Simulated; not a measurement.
SnO$_{2}$

Input

```
crystal:
  lattice:
    - [3.2077783069, 0.0, 0.0]
    - [-1.6038891534, 2.7780175035, 0.0]
    - [0.0, 0.0, 11.1835982892]
  atoms:
    - { symbol: Sn, position: [0.0, 0.0, 0.5] }
    - { symbol: Sn, position: [0.0, 0.0, 0.0] }
    - { symbol: O, position: [0.6666666667, 0.3333333333, 0.4017901367] }
    - { symbol: O, position: [0.6666666667, 0.3333333333, 0.0982098633] }
    - { symbol: O, position: [0.3333333333, 0.6666666667, 0.5982098633] }
    - { symbol: O, position: [0.3333333333, 0.6666666667, 0.9017901367] }
basis:
  ecutwfc: 520.0
kpoints:
  mp_grid: { grid: [12, 12, 4] }
hamiltonian:
  xc: pbe
  dispersion: d3bj
scf:
  occupations: { method: gaussian, width: 0.05 }
output:
  forces: true
  stress: true
  eigenvalues: true
  write_density: true
  write_potential: true
  elf: true
  volumetric_format: npy
```

Run with:

```sh
dft run input.yaml --threads 1 --pin off --max-ram 2048MiB --backend cpu --events-out ev --progress --plain --runs-dir out
```

Below, planes, directions and counts refer to the conventional cell (a = 3.21 Å, b = 3.21 Å, c = 11.18 Å, α = 90.00°, β = 90.00°, γ = 120.00°).

Space group P6₃/mmc; a structure from a database of computed crystals, not necessarily the ambient phase; not relaxed (largest force 1.0 eV/Å); computed pressure about −5 GPa in this cell.

Theory: DFT PBE+D3(BJ), scalar-relativistic, plane waves, PAW.

Question: Predict the valence pseudo-density and electron localisation function between the atoms.

Answer: Sn–O (2.15 Å): ρ at the midpoint is about 0.57 e/Å³; the ELF peaks at about 0.80 in the valence shell of O, 0.6 Å from its nucleus, and is about 0.25 at the midpoint: no localised pair shows between them.

Question: Metal or insulator at this level of theory?

Answer: It is gapped, with a Kohn–Sham gap of 2.2 eV on the k-point mesh, an upper bound to the gap of this method.

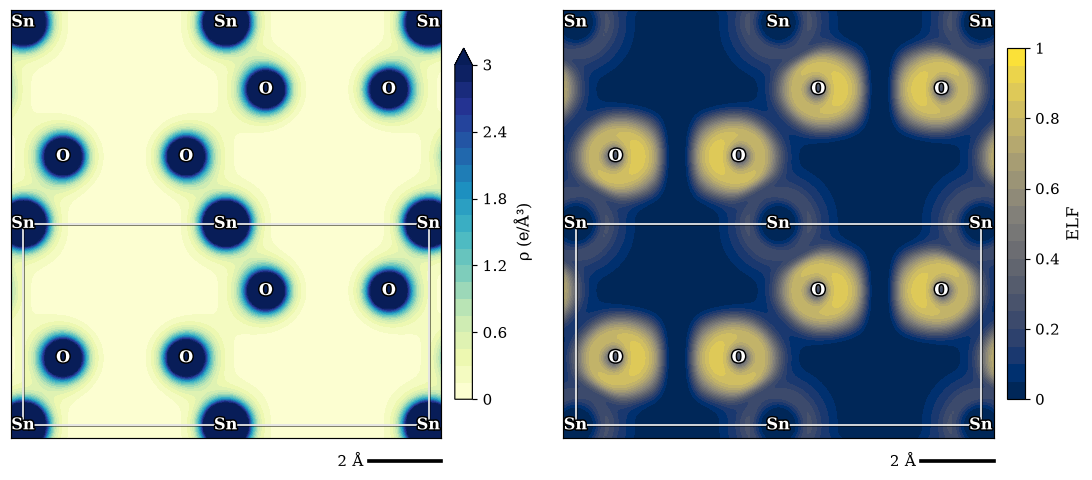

Computed valence pseudo-density and electron localisation function on the (110) plane of the conventional cell, in this order. 

The density is the valence pseudo-density of a PAW calculation; it isn't the true density close to the nuclei.

The PBE+D3(BJ) single point behind this (6 atoms in its input) took 4.6 s (wall time) on one thread of AMD EPYC 9R45 (Zen 5). The host was shared with other jobs. The program was a development build.
